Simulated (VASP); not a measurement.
# Lattice of FeP across functionals and dispersion corrections, part 3 of 4

How close do the usual functionals, with and without dispersion, come to the cell of FeP? The start is a cell from a database of measured crystal structures.

VASP 6.6.1, plane waves and PAW; the level of theory is named at each step.

Still holding for the runs below: The magnetic state follows from one typed start and may not be the lowest. Experiment finds antiferromagnetic order in this phase (below 120 K, arxiv:2003.10968), so this ferromagnetic run describes another state.

So far. Step 2 (Relaxation with LDA): It ends with a largest force of 0.009 eV/Å and a pressure of 0.08 GPa. The volume lies -7.2 % from that of the database's start, which holds the thermal and zero-point expansion of its experiment. LDA is known to overbind. The conventional cell has a = 5.065, b = 3.000 and c = 5.675 Å. Step 3 (Relaxation with PBEsol): It ends at 10.95 Å³/atom, -5.8 % from the start, with 0.00 GPa left. The conventional cell has a = 5.100, b = 3.009 and c = 5.708 Å.

### 4. Relaxation with r2SCAN

This step: r2SCAN, spin-polarised from a ferromagnetic start; plane waves and PAW (Fe, P) (VASP 6.6.1).

r2SCAN adds the kinetic-energy density, costs more than a GGA and is run with LASPH.

INCAR

```
SYSTEM = FeP
PREC = Accurate
ENCUT = 520
EDIFF = 1E-06
NELM = 100
ISMEAR = -1
SIGMA = 0.05
LREAL = .FALSE.
ALGO = Normal
METAGGA = R2SCAN
LASPH = .TRUE.
NBANDS = 45
ISPIN = 2
MAGMOM = 3 3 3 3 0 0 0 0
LMAXMIX = 4
LORBIT = 11
LWAVE = .FALSE.
LCHARG = .FALSE.
KPAR = 8
IBRION = 2
NSW = 60
ISIF = 3
EDIFFG = -0.01
```

POSCAR

```
FeP
1.0
    5.1870000000      0.0000000000      0.0000000000
    0.0000000000      3.0930000000      0.0000000000
    0.0000000000      0.0000000000      5.7930000000
Fe P
4 4
Direct
    0.9950000000      0.7500000000      0.2000000000
    0.0050000000      0.2500000000      0.8000000000
    0.5050000000      0.2500000000      0.7000000000
    0.4950000000      0.7500000000      0.3000000000
    0.8100000000      0.7500000000      0.5700000000
    0.1900000000      0.2500000000      0.4300000000
    0.6900000000      0.2500000000      0.0700000000
    0.3100000000      0.7500000000      0.9300000000
```

KPOINTS

```
Automatic mesh
0
Gamma
5 9 5
0 0 0
```

Potentials, in the order of the species: Fe and P (PBE family, release 64).

The run is started by

```
> mpirun -np 8 vasp_std
```

The log of the run:

```text
[banner, memory and clock lines left out]
running    8 mpi-ranks, on    1 nodes
[...]
[... a notice as in an earlier step ...]

 [... a notice as in an earlier step ...]

 LDA part: xc-table for (None), standard interpolation
 POSCAR, INCAR and KPOINTS ok, starting setup
[...]
entering main loop
       N       E                     dE             d eps       ncg     rms          rms(c)
DAV:   1     0.390637311576E+03    0.39064E+03   -0.22166E+04  8100   0.136E+03
DAV:   2    -0.636548906200E+02   -0.45429E+03   -0.42227E+03  8120   0.332E+02
DAV:   3    -0.106289662193E+03   -0.42635E+02   -0.39223E+02  9149   0.117E+02
DAV:   4    -0.108272244833E+03   -0.19826E+01   -0.19476E+01 10640   0.239E+01
[...]
DAV:  17    -0.965564736979E+02   -0.69446E-05   -0.14238E-05 12279   0.387E-02    0.140E-02
DAV:  18    -0.965564757217E+02   -0.20238E-05   -0.48442E-06  8414   0.237E-02    0.558E-03
DAV:  19    -0.965564762805E+02   -0.55884E-06   -0.74842E-07  5105   0.102E-02
   1 F= -.96556476E+02 E0= -.96545062E+02  d E =-.965565E+02  mag=     2.1440
[... from here on, the cycles between the ionic steps are left out ...]
   2 F= -.96469156E+02 E0= -.96459443E+02  d E =0.873202E-01  mag=     1.9192
   3 F= -.96679520E+02 E0= -.96669483E+02  d E =-.123044E+00  mag=     2.0355
   4 F= -.96679537E+02 E0= -.96669517E+02  d E =-.123061E+00  mag=     2.0336
   5 F= -.96687378E+02 E0= -.96677611E+02  d E =-.784079E-02  mag=     2.0160
   6 F= -.96689884E+02 E0= -.96680357E+02  d E =-.103474E-01  mag=     1.9994
   7 F= -.96691727E+02 E0= -.96682336E+02  d E =-.184301E-02  mag=     1.9828
   8 F= -.96691740E+02 E0= -.96682365E+02  d E =-.185564E-02  mag=     1.9810
   9 F= -.96691812E+02 E0= -.96682563E+02  d E =-.718255E-04  mag=     1.9662
  10 F= -.96692041E+02 E0= -.96682735E+02  d E =-.301470E-03  mag=     1.9731
  11 F= -.96692039E+02 E0= -.96682727E+02  d E =-.298993E-03  mag=     1.9736
  12 F= -.96692161E+02 E0= -.96682836E+02  d E =-.122404E-03  mag=     1.9750
 trial-energy change:   -0.000122  1 .order   -0.000125   -0.000191   -0.000060
 step:   1.4155(harm=  1.4155)  dis= 0.00153  next Energy=   -96.692178 (dE=-0.139E-03)
 reached required accuracy - stopping structural energy minimisation
```

Run time: 11 min. Hardware: 8 MPI ranks of Intel Xeon 6975P-C (Granite Rapids), shared host; peak memory 3.9 GiB.

OUTCAR, selected parts (step 4):

```text
  Total       -0.0081573      0.0168828     -0.0209048     -0.0000000      0.0000000      0.0000000
  in kB       -0.1465970      0.3034055     -0.3756870     -0.0000000      0.0000000      0.0000000
  external PRESSURE =      -0.0729595 kB  Pullay stress =       0.0000000 kB

 POSITION                                       TOTAL-FORCE (eV/Angst)
 -----------------------------------------------------------------------------------
      0.00329      2.28483      1.14940         0.007459      0.000000     -0.001173
      5.12390      0.76161      4.55825        -0.007459     -0.000000      0.001173
      2.56031      0.76161      4.00323        -0.007459     -0.000000     -0.001173
      2.56689      2.28483      1.70442         0.007459      0.000000      0.001173
      4.15201      2.28483      3.23936        -0.004848     -0.000000      0.003230
      0.97519      0.76161      2.46829         0.004848      0.000000     -0.003230
      3.53878      0.76161      0.38554         0.004848      0.000000      0.003230
      1.58841      2.28483      5.32212        -0.004848     -0.000000     -0.003230
 -----------------------------------------------------------------------------------
    total drift:                                0.000000     -0.000000     -0.000000

  FREE ENERGIE OF THE ION-ELECTRON SYSTEM (eV)
  ---------------------------------------------------
  free  energy   TOTEN  =       -96.6921613603 eV

  energy  without entropy=      -96.6735102415  energy(sigma->0) =      -96.68283580

 magnetization (x)
# of ion       s       p       d       tot
------------------------------------------
    1        0.006  -0.000   0.548   0.553
    2        0.006  -0.000   0.548   0.553
    3        0.006  -0.000   0.548   0.553
    4        0.006  -0.000   0.548   0.553
    5       -0.003  -0.021   0.000  -0.023
    6       -0.003  -0.021   0.000  -0.023
    7       -0.003  -0.021   0.000  -0.023
    8       -0.003  -0.021   0.000  -0.023
--------------------------------------------------
tot          0.014  -0.084   2.190   2.120

[... 2 parts as in an earlier step ...]

[... 2 further parts left out ...]
[key lines of the parts left out:]
E-fermi :   9.7410
```

Relaxation path:

```csv
step,energy less that of the first step (eV),largest force (eV/Å),pressure (GPa),volume (Å³)
1,0.0000,0.3198,-8.96,92.94
2,0.0873,0.2746,14.82,84.47
3,-0.1230,0.1848,0.11,89.11
4,-0.1231,0.1823,0.30,89.03
5,-0.1309,0.1117,0.21,89.07
6,-0.1334,0.0480,0.14,89.10
7,-0.1353,0.0316,-0.29,89.25
8,-0.1353,0.0310,-0.36,89.26
9,-0.1353,0.0095,0.46,88.97
10,-0.1356,0.0161,0.11,89.11
11,-0.1356,0.0176,0.09,89.12
12,-0.1357,0.0076,-0.01,89.15
```

| conventional cell, symmetrised | before | after | change |
| --- | --- | --- | --- |
| a (Å) | 5.187 | 5.127 | -1.2 % |
| b (Å) | 3.093 | 3.046 | -1.5 % |
| c (Å) | 5.793 | 5.708 | -1.5 % |
| volume (Å³/atom) | 11.62 | 11.14 | -4.1 % |

The atoms that moved most (Å, as changes of fractional coordinates times the final cell):

| atom | dx | dy | dz | length |
| --- | --- | --- | --- | --- |
| Fe2 | -0.029 | 0.000 | -0.008 | 0.030 |
| Fe1 | 0.029 | 0.000 | 0.008 | 0.030 |
| Fe4 | 0.029 | 0.000 | -0.008 | 0.030 |
| Fe3 | -0.029 | 0.000 | 0.008 | 0.030 |
| P6 | 0.001 | 0.000 | 0.014 | 0.014 |
| P7 | 0.001 | 0.000 | -0.014 | 0.014 |
| P5 | -0.001 | 0.000 | -0.014 | 0.014 |
| P8 | -0.001 | 0.000 | 0.014 | 0.014 |

The relaxed structure:

```xyz
8
Lattice="5.1272 0.0000 0.0000 0.0000 3.0464 0.0000 0.0000 0.0000 5.7077" Properties=species:S:1:pos:R:3 pbc="T T T"
Fe    5.1305    2.2848    1.1494
Fe   -0.0033    0.7616    4.5582
Fe    2.5603    0.7616    4.0032
Fe    2.5669    2.2848    1.7044
P     4.1520    2.2848    3.2394
P     0.9752    0.7616    2.4683
P     3.5388    0.7616    0.3855
P     1.5884    2.2848    5.3221
```

Spin moment in the PAW sphere by atom:

| atom | spin moment in the PAW sphere (μB) |
| --- | --- |
| Fe1 | 0.553 |
| Fe2 | 0.553 |
| Fe3 | 0.553 |
| Fe4 | 0.553 |
| P5 | -0.023 |
| P6 | -0.023 |
| P7 | -0.023 |
| P8 | -0.023 |

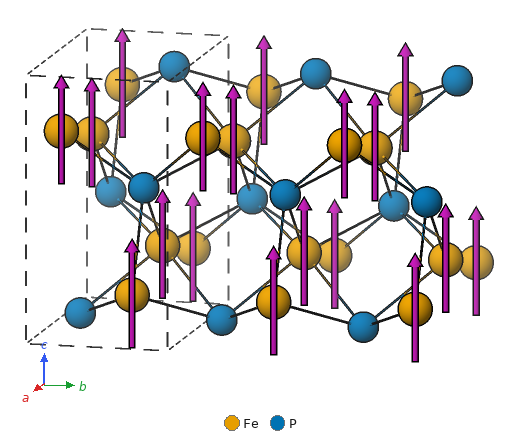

Spin moment in the PAW sphere as arrows, the longest 0.553 μB. Up and down stand for the sign. Arrows give size and sign along the axis of quantisation, drawn up and down the page. 1×3×1 cells are drawn. Some periodic images of atoms are drawn too.

It ends at 11.14 Å³/atom, -4.1 % from the start, with -0.01 GPa left. The conventional cell has a = 5.127, b = 3.046 and c = 5.708 Å.

### 5. Relaxation with r2SCAN + rVV10

This step: r2SCAN with rVV10, spin-polarised from a ferromagnetic start; plane waves and PAW (Fe, P) (VASP 6.6.1).

LUSE_VDW switches on a nonlocal correlation term for dispersion.

INCAR: that of step 4 with these lines changed.

```diff
@@ -10,2 +10,6 @@
 METAGGA = R2SCAN
+LUSE_VDW = .TRUE.
+IVDW_NL = 2
+BPARAM = 11.95
+CPARAM = 0.0093
 LASPH = .TRUE.
```

POSCAR is that of step 4.

KPOINTS is that of step 4.

The run is started by

```
> mpirun -np 8 vasp_std
```

The log of the run:

```text
[banner, memory and clock lines left out]
running    8 mpi-ranks, on    1 nodes
[...]
[... a notice as in an earlier step ...]

|                                                                             |
|               ----> ADVICE to this user running VASP <----                  |
|                                                                             |
|     You have switched on vdW-DFT.                                           |
|     This routine was written and supplied by Jiri Klimes. We recommend      |
|     that you carefully read and cite the following publications:            |
|       J. Klimes, D.R. Bowler, A. Michelides                                 |
|          J. Phys.: Cond Matt. 22 022201 (2010)                              |
|       J. Klimes, D.R. Bowler, A. Michelides                                 |
|          Phys. Rev. B. 83, 195131 (2011)                                    |
|     and references therein.                                                 |
[...]
Total rVV10 correction in eV:      0.8460011    63.0812787
Total rVV10 correction in eV:      0.8460011    63.0812787
   1 F= -.95709754E+02 E0= -.95698327E+02  d E =-.957098E+02  mag=     2.1452
[... from here on, the cycles between the ionic steps are left out ...]
   2 F= -.95584580E+02 E0= -.95574829E+02  d E =0.125174E+00  mag=     1.8920
   3 F= -.95860904E+02 E0= -.95850960E+02  d E =-.151150E+00  mag=     2.0268
   4 F= -.95860937E+02 E0= -.95851012E+02  d E =-.151183E+00  mag=     2.0247
   5 F= -.95868778E+02 E0= -.95859170E+02  d E =-.784002E-02  mag=     2.0058
   6 F= -.95871248E+02 E0= -.95861922E+02  d E =-.103105E-01  mag=     1.9887
   7 F= -.95872752E+02 E0= -.95863562E+02  d E =-.150393E-02  mag=     1.9720
   8 F= -.95872751E+02 E0= -.95863566E+02  d E =-.150258E-02  mag=     1.9714
   9 F= -.95872865E+02 E0= -.95863801E+02  d E =-.114081E-03  mag=     1.9554
  10 F= -.95873058E+02 E0= -.95863942E+02  d E =-.307648E-03  mag=     1.9628
  11 F= -.95873056E+02 E0= -.95863937E+02  d E =-.305806E-03  mag=     1.9631
  12 F= -.95873165E+02 E0= -.95864038E+02  d E =-.108798E-03  mag=     1.9643
 trial-energy change:   -0.000109  1 .order   -0.000110   -0.000167   -0.000053
 step:   1.4147(harm=  1.4147)  dis= 0.00142  next Energy=   -95.873179 (dE=-0.122E-03)
 reached required accuracy - stopping structural energy minimisation
```

Run time: 13 min. Hardware: 8 MPI ranks; peak memory 5.3 GiB; 1.7 h of CPU time.

Parts of OUTCAR (step 5):

```text
  Total       -0.0022649      0.0102494     -0.0159745      0.0000000      0.0000000      0.0000000
  in kB       -0.0409288      0.1852141     -0.2886718      0.0000000      0.0000000      0.0000000
  external PRESSURE =      -0.0481288 kB  Pullay stress =       0.0000000 kB

 POSITION                                       TOTAL-FORCE (eV/Angst)
 -----------------------------------------------------------------------------------
      0.00095      2.27843      1.14628         0.007773      0.000000     -0.000739
      5.11961      0.75948      4.55328        -0.007773     -0.000000      0.000739
      2.55933      0.75948      3.99606        -0.007773     -0.000000     -0.000739
      2.56123      2.27843      1.70350         0.007773      0.000000      0.000739
      4.14743      2.27843      3.23414        -0.004831     -0.000000      0.002935
      0.97313      0.75948      2.46542         0.004831      0.000000     -0.002935
      3.53341      0.75948      0.38436         0.004831      0.000000      0.002935
      1.58715      2.27843      5.31520        -0.004831     -0.000000     -0.002935
 -----------------------------------------------------------------------------------
    total drift:                                0.000000      0.000000      0.000000

  FREE ENERGIE OF THE ION-ELECTRON SYSTEM (eV)
  ---------------------------------------------------
  free  energy   TOTEN  =       -95.8731651634 eV

  energy  without entropy=      -95.8549117386  energy(sigma->0) =      -95.86403845

 magnetization (x)
# of ion       s       p       d       tot
------------------------------------------
    1        0.006  -0.000   0.544   0.550
    2        0.006  -0.000   0.544   0.550
    3        0.006  -0.000   0.544   0.550
    4        0.006  -0.000   0.544   0.550
    5       -0.003  -0.020   0.000  -0.023
    6       -0.003  -0.020   0.000  -0.023
    7       -0.003  -0.020   0.000  -0.023
    8       -0.003  -0.020   0.000  -0.023
--------------------------------------------------
tot          0.014  -0.082   2.176   2.108

[... 2 parts as in an earlier step ...]

[... 2 further parts left out ...]
[key lines of the parts left out:]
E-fermi :   9.8154
```

Relaxation path:

```csv
step,energy less that of the first step (eV),largest force (eV/Å),pressure (GPa),volume (Å³)
1,0.0000,0.3091,-10.08,92.94
2,0.1252,0.3193,17.39,83.44
3,-0.1512,0.1755,0.04,88.70
4,-0.1512,0.1721,0.22,88.62
5,-0.1590,0.1036,0.20,88.62
6,-0.1615,0.0443,0.17,88.61
7,-0.1630,0.0307,-0.34,88.77
8,-0.1630,0.0301,-0.35,88.77
9,-0.1631,0.0125,0.38,88.50
10,-0.1633,0.0166,0.09,88.62
11,-0.1633,0.0176,0.07,88.63
12,-0.1634,0.0078,0.00,88.66
```

```
conventional cell, symmetrised  before  after  change
                         a (Å)   5.187  5.121  -1.3 %
                         b (Å)   3.093  3.038  -1.8 %
                         c (Å)   5.793  5.700  -1.6 %
              volume (Å³/atom)   11.62  11.08  -4.6 %
```

The atoms that moved most (Å, as changes of fractional coordinates times the final cell):

```
atom      dx     dy      dz  length
 Fe3  -0.027  0.000   0.006   0.027
 Fe1   0.027  0.000   0.006   0.027
 Fe4   0.027  0.000  -0.006   0.027
 Fe2  -0.027  0.000  -0.006   0.027
  P7   0.000  0.000  -0.015   0.015
  P6   0.000  0.000   0.015   0.015
  P8   0.000  0.000   0.015   0.015
  P5   0.000  0.000  -0.015   0.015
```

Final coordinates:

```
Fe P
1.0
     5.12056    0.00000    0.00000
     0.00000    3.03791    0.00000
     0.00000    0.00000    5.69956
Fe P
4 4
Direct
  0.00019 0.75000 0.20112
  0.99981 0.25000 0.79888
  0.49981 0.25000 0.70112
  0.50019 0.75000 0.29888
  0.80996 0.75000 0.56744
  0.19004 0.25000 0.43256
  0.69004 0.25000 0.06744
  0.30996 0.75000 0.93256
```

It ends at 11.08 Å³/atom, -4.6 % from the start, with 0.00 GPa left. The conventional cell has a = 5.121, b = 3.038 and c = 5.700 Å. Against plain r2SCAN, the dispersion term moves a by -0.1 %, b by -0.3 % and c by -0.1 %.

### 6. Relaxation with rev-vdW-DF2

This step: rev-vdW-DF2, spin-polarised from a ferromagnetic start; plane waves and PAW (Fe, P) (VASP 6.6.1).

rev-vdW-DF2 revises the exchange of vdW-DF2 for solids.

INCAR: that of step 5 with these lines changed.

```diff
@@ -9,7 +9,8 @@
 ALGO = Normal
-METAGGA = R2SCAN
+GGA = MK
+AGGAC = 0
 LUSE_VDW = .TRUE.
-IVDW_NL = 2
-BPARAM = 11.95
-CPARAM = 0.0093
+PARAM1 = 0.1234
+PARAM2 = 0.711357
+ZAB_VDW = -1.8867
 LASPH = .TRUE.
```

POSCAR is that of step 5.

KPOINTS is that of step 5.

The run is started by

```
> mpirun -np 8 vasp_std
```

The log of the run:

```text
[banner, memory and clock lines left out]
running    8 mpi-ranks, on    1 nodes
[...]
[... a notice as in an earlier step ...]

 [... a notice as in an earlier step ...]

 [... a notice as in an earlier step ...]

 LDA part: xc-table for (Slater+PW92), standard interpolation
 POSCAR, INCAR and KPOINTS ok, starting setup
[...]
entering main loop
       N       E                     dE             d eps       ncg     rms          rms(c)
DAV:   1     0.429166218565E+03    0.42917E+03   -0.21373E+04  8100   0.131E+03
DAV:   2    -0.878782526767E+01   -0.43795E+03   -0.40699E+03  8120   0.320E+02
DAV:   3    -0.490965476450E+02   -0.40309E+02   -0.36987E+02  9146   0.111E+02
DAV:   4    -0.510382582388E+02   -0.19417E+01   -0.19090E+01 10619   0.231E+01
[...]
DAV:  14    -0.468606753860E+02   -0.18771E-05   -0.13888E-05 11590   0.300E-02    0.229E-02
DAV:  15    -0.468606789686E+02   -0.35827E-05   -0.34410E-06  8498   0.203E-02    0.826E-03
DAV:  16    -0.468606783336E+02    0.63499E-06   -0.53042E-07  5265   0.799E-03
   1 F= -.46860678E+02 E0= -.46842871E+02  d E =-.468607E+02  mag=     1.5382
[... from here on, the cycles between the ionic steps are left out ...]
   2 F= -.46812904E+02 E0= -.46796358E+02  d E =0.477741E-01  mag=     1.3573
   3 F= -.46935344E+02 E0= -.46918270E+02  d E =-.746656E-01  mag=     1.4492
   4 F= -.46935351E+02 E0= -.46918290E+02  d E =-.746728E-01  mag=     1.4475
   5 F= -.46940076E+02 E0= -.46923654E+02  d E =-.472473E-02  mag=     1.4424
   6 F= -.46942322E+02 E0= -.46926685E+02  d E =-.697043E-02  mag=     1.4350
   7 F= -.46943746E+02 E0= -.46928789E+02  d E =-.142430E-02  mag=     1.4238
   8 F= -.46943765E+02 E0= -.46928897E+02  d E =-.144347E-02  mag=     1.4222
   9 F= -.46943708E+02 E0= -.46929004E+02  d E =0.570566E-04  mag=     1.4155
  10 F= -.46943870E+02 E0= -.46929069E+02  d E =-.104485E-03  mag=     1.4194
[...]
reached required accuracy - stopping structural energy minimisation
```

The job ended after 7.5 min (8 MPI ranks; peak memory 5.9 GiB; 59 min of CPU time).

OUTCAR, selected parts (step 6):

```text
  Total        0.0363444      0.0173352     -0.0062068     -0.0000000      0.0000000      0.0000000
  in kB        0.6470677      0.3086318     -0.1105051     -0.0000000      0.0000000      0.0000000
  external PRESSURE =       0.2817314 kB  Pullay stress =       0.0000000 kB

 POSITION                                       TOTAL-FORCE (eV/Angst)
 -----------------------------------------------------------------------------------
      5.13535      2.28528      1.15960         0.005895     -0.000000     -0.006336
      0.00543      0.76176      4.58543        -0.005895      0.000000      0.006336
      2.57582      0.76176      4.03211        -0.005895      0.000000     -0.006336
      2.56496      2.28528      1.71292         0.005895     -0.000000      0.006336
      4.15429      2.28528      3.26166        -0.001272      0.000000      0.003347
      0.98649      0.76176      2.48337         0.001272     -0.000000     -0.003347
      3.55688      0.76176      0.38914         0.001272     -0.000000      0.003347
      1.58390      2.28528      5.35588        -0.001272      0.000000     -0.003347
 -----------------------------------------------------------------------------------
    total drift:                               -0.000000      0.000000     -0.000000

  FREE ENERGIE OF THE ION-ELECTRON SYSTEM (eV)
  ---------------------------------------------------
  free  energy   TOTEN  =       -46.9438695063 eV

  energy  without entropy=      -46.9142688992  energy(sigma->0) =      -46.92906920

 magnetization (x)
# of ion       s       p       d       tot
------------------------------------------
    1        0.003   0.000   0.377   0.380
    2        0.003   0.000   0.377   0.380
    3        0.003   0.000   0.377   0.380
    4        0.003   0.000   0.377   0.380
    5       -0.002  -0.012   0.000  -0.014
    6       -0.002  -0.012   0.000  -0.014
    7       -0.002  -0.012   0.000  -0.014
    8       -0.002  -0.012   0.000  -0.014
--------------------------------------------------
tot          0.007  -0.049   1.507   1.466

[... 2 parts as in an earlier step ...]

[... 2 further parts left out ...]
[key lines of the parts left out:]
E-fermi :   9.5021
```

Spin moment in the PAW sphere by atom:

| atom | spin moment in the PAW sphere (μB) |
| --- | --- |
| Fe1 | 0.380 |
| Fe2 | 0.380 |
| Fe3 | 0.380 |
| Fe4 | 0.380 |
| P5 | -0.014 |
| P6 | -0.014 |
| P7 | -0.014 |
| P8 | -0.014 |

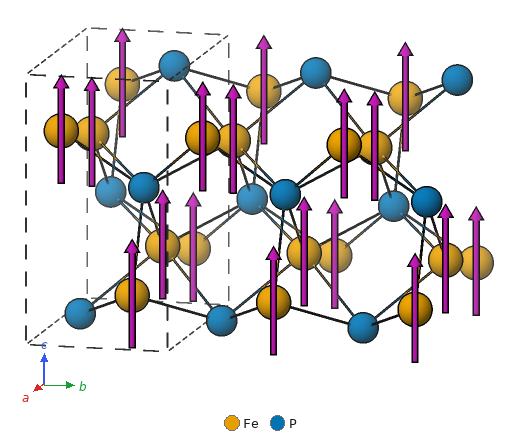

Spin moment in the PAW sphere as arrows, the longest 0.38 μB. Up and down stand for the sign. Arrows give size and sign along the axis of quantisation, drawn up and down the page. 1×3×1 cells are drawn. Some periodic images of atoms are drawn too.

It ends at 11.25 Å³/atom, -3.2 % from the start, with 0.03 GPa left. The conventional cell has a = 5.141, b = 3.047 and c = 5.745 Å.

[end of part 3 of 4]

[Lines on the potential files, build, host, timing and source positions are cut from VASP's logs without a mark.]

[Logs are printed without paths, hosts, clocks, repeated set-up lines and the standing remarks that a program may print on its own settings, such as how far it seeks lower states.]

[Hosts, paths, dates, database ids (printed as entryN), source tags and the programs' standing remarks are cut or masked in the printed files.]

[A measured line is paired with the nearest computed mode of its activity, which favours agreement.]

[In band tables of VASP the shares of atoms and orbitals are scaled to a sum of 1 inside the atoms' spheres.]
